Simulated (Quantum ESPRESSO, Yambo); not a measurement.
A series of runs on BAs (F-43m).

It takes space group F-43m (No. 216, cubic). Conventional cell: a = 4.777 Å, b = 4.777 Å, c = 4.777 Å, α = 90.00°, β = 90.00°, γ = 90.00°. Nearest to B lie 4 As at 2.07 Å. As has 4 B at 2.07 Å nearest. Farther neighbours are not listed.

```cif
data_structure
_symmetry_space_group_name_H-M 'P 1'
_symmetry_Int_Tables_number 1
_cell_length_a 3.3778
_cell_length_b 3.3778
_cell_length_c 3.3778
_cell_angle_alpha 60.000
_cell_angle_beta 60.000
_cell_angle_gamma 60.000
_cell_volume 27.25
loop_
_atom_site_label
_atom_site_type_symbol
_atom_site_fract_x
_atom_site_fract_y
_atom_site_fract_z
_atom_site_occupancy
B1 B 0.00000 0.00000 0.00000 1
As2 As 0.25000 0.25000 0.25000 1
```

The cell and positions come from the Crystallography Open Database and are kept as given unless a step says otherwise.

G0W0 on PBE (4×4×4 mesh, Godby-Needs plasmon pole) with the screening cutoff raised and the other setting held. Program: Yambo 5.3.0.

```
                            run  1000 × cutoff^(−3/2) (eV^(−3/2))  G0W0 gap (eV)
94 bands, screening to 442.2 eV                            0.1075          1.953
94 bands, screening to 285.7 eV                            0.2071          1.952
94 bands, screening to 142.9 eV                            0.5854          1.946
 94 bands, screening to 88.4 eV                             1.203          1.891
```

**Question.** Fit the values against 1000 × cutoff^(−3/2) by a straight line and predict the withheld run, 94 bands, screening to 353.7 eV (1000 × cutoff^(−3/2) = 0.1503). How good is the prediction?

Least squares: the means are x = 0.5258 and y = 1.936 eV; Σ(x − x̄)(y − ȳ) = -0.04216 and Σ(x − x̄)² = 0.7389, so the slope is -0.05706.

G0W0: 1.966 −0.0571 x eV, with an r.m.s. residual of 0.008 eV. It predicts 1.957 eV; the run gave 1.953 eV, a miss of −0.004 eV, 6 % of the range of the series. The prediction is good.

With all rows in place the slope between neighbours lies between -0.08861 and -0.005726, so the series is no line and its intercept is not to be trusted; the two rows nearest to it give 1.954 eV.

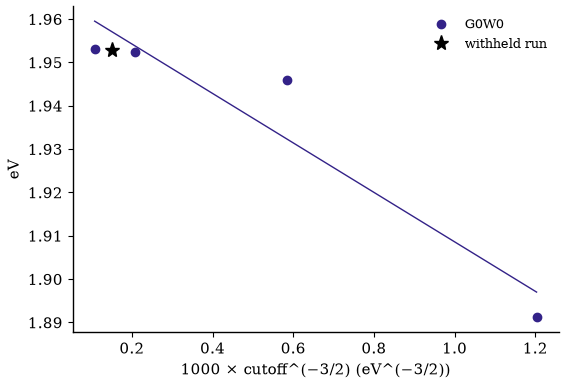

The fit and the withheld run.

Bands and cutoff are coupled, so one setting never gives the basis limit.

Limits: not at the basis limit; no spin-orbit coupling; coarse k mesh.

Measured cost of this study's runs, whether or not they are used above (PBE, BAs, 2 atoms, cutoff 100 Ry), all on 4 MPI ranks of Arm Neoverse V1, shared host:

| program | run | k-mesh | bands | wall time |
| --- | --- | --- | --- | --- |
| Quantum ESPRESSO's pw.x | SCF | 8×8×8 | – | 11 s |
| Quantum ESPRESSO's pw.x | states at fixed density | 4×4×4 | 334 | 31 s |

Each time is that of one step. Some steps read the files of earlier runs, which need not all be listed here.

[Paths, hosts, dates, memory and timing lines, banners, echoed tables and standing remarks are left out of the program output.]

[Logs are printed without paths, hosts, clocks, repeated set-up lines and the standing remarks that a program may print on its own settings, such as how far it seeks lower states.]

[Runs of the session that timed out or met a known fault of the program may be left out.]

[Hosts, paths, dates, database ids (printed as entryN), source tags and the programs' standing remarks are cut or masked in the printed files.]

[This study's Quantum ESPRESSO runs used version 7.5.]
